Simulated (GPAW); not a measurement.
# Nb L₃ edge of the forms of NbRu

Can the Nb L₃ edge tell the forms of NbRu apart?

Each spectrum comes from a core-hole supercell calculation (GPAW, LDA, excited-electron core hole (neutral cell), supercells with 5.4 to 7.1 Å between holes, Gaussian full width 1.66 eV up to 4 eV, rising linearly to 3.5 eV at 25 eV). Logs are left out.

## (1) The absorbers

| crystal | absorber's surroundings | first and strongest maxima up to 30 eV above its own zero, eV (height) |
| --- | --- | --- |
| NbRu (C2/m) | 4 Ru at 2.68 Å, 4 Nb at 2.85 Å, 4 Ru at 3.14 to 3.15 Å and 2 Nb at 3.27 Å (14-fold, site symmetry 2/m) | 1.6 eV (3.65) and 11.4 eV (0.68) |
| NbRu (Pm-3m) | 8 Ru at 2.76 Å and 6 Nb at 3.18 Å (cube and octahedron, as in bcc, site symmetry m-3m) | 0.6 eV (3.52), 11.2 eV (0.82) and 18.8 eV (0.73) |

Volume per atom: 16.15 Å³ (C2/m) and 16.14 Å³ (Pm-3m).

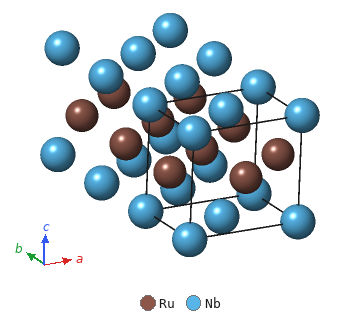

NbRu (C2/m) (ruthenium brown, niobium blue). 1×3×1 conventional cells are drawn. Some periodic images of atoms are drawn too.

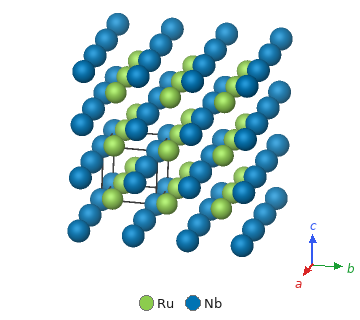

NbRu (Pm-3m) (ruthenium green, niobium blue). 3×3×3 cells are drawn. Some periodic images of atoms are drawn too.

## (2) The spectra

Energy from each crystal's own zero; each curve has a mean of 1 over its first 20 eV:

```tsv
E (eV)	NbRu C2/m	NbRu Pm-3m
-2.0	0.01	0.02
-0.5	0.64	1.40
1.0	3.20	3.39
2.5	2.93	2.53
4.0	1.13	1.03
5.5	0.63	0.59
7.0	0.45	0.40
8.5	0.35	0.38
10.0	0.59	0.73
11.5	0.68	0.81
13.0	0.67	0.73
14.5	0.67	0.56
16.0	0.62	0.49
17.5	0.58	0.60
19.0	0.60	0.73
20.5	0.51	0.52
22.0	0.43	0.41
23.5	0.48	0.48
25.0	0.52	0.49
26.5	0.52	0.53
28.0	0.53	0.58
29.5	0.53	0.54
31.0	0.54	0.57
```

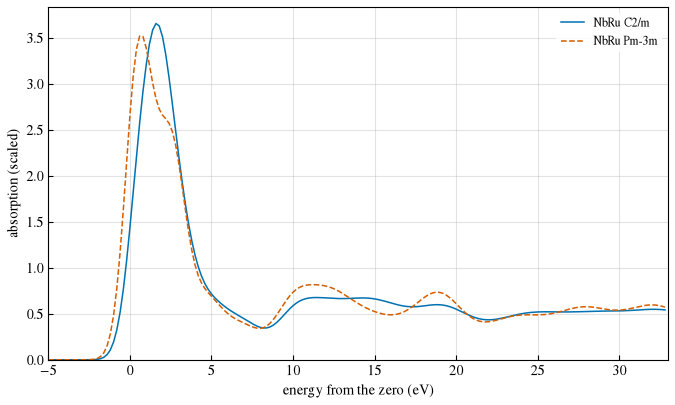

The Nb L₃ edges.

## (3) Reading

After the best relative shift (up to 4 eV allowed) the shapes differ by 14 % r.m.s. (of the curve's own r.m.s. level). Between 0 and 30 eV on the axis shown, they part most near 0.2 eV, where NbRu (Pm-3m) is higher by 1.3. The computed edges of the forms differ. How much of a difference is left by the finite cells wasn't tested for these crystals. At an L edge the dipole rule selects empty d (and weakly s) states on the absorber, and the strong line at the onset measures the empty part of its d band.

Only the L₃ part is meant: spin–orbit coupling of the core level isn't computed and the L₂ copy isn't added. The script folds with a Gaussian, whereas the core hole's own line is a Lorentzian, so the onset is too steep and the first peak too high. Lifetime broadening is put in by hand, and intensities beyond about 20 eV depend on it. Some cells keep the holes under 6.5 Å apart, so shapes are probably not fully converged. The structures are entries of the Crystallography Open Database and the Materials Project (computed), used as given.

Wall times in the study that this comes from, which may hold more runs than are used here (GPAW, LDA, NbRu, cutoff 430 eV), on shared hosts:

| run | atoms | k-mesh | spectrum's k-mesh | empty bands | core hole | hardware | wall time |
| --- | --- | --- | --- | --- | --- | --- | --- |
| SCF | 2 | 8×8×8 | – | – | – | 4 MPI ranks of Arm Neoverse V2 | 7.3 s |
| SCF | 18 | 4×4×4 | – | – | – | 4 MPI ranks of Arm Neoverse V2 | 3.2 min |
| core-level spectrum | 18 | 4×4×4 | 4×4×4 | 265 | XCH | 4 MPI ranks of Arm Neoverse V2 | 10 min |
| SCF | 6 | 6×6×5 | – | – | – | 4 MPI ranks of Arm Neoverse V2 | 24 s |
| SCF | 2 | 9×9×6 | – | – | – | 2 MPI ranks of Arm Neoverse N1 | 32 s |
| SCF | 8 | 6×6×6 | – | – | – | 2 MPI ranks of Arm Neoverse N1 | 5.6 min |
| core-level spectrum | 8 | 6×6×6 | 6×6×6 | 120 | XCH | 2 MPI ranks of Arm Neoverse N1 | 21 min |

[Logs are printed without paths, hosts, clocks, repeated set-up lines and the standing remarks that a program may print on its own settings, such as how far it seeks lower states.]

[Hosts, paths, dates, database ids (printed as entryN), source tags and the programs' standing remarks are cut or masked in the printed files.]
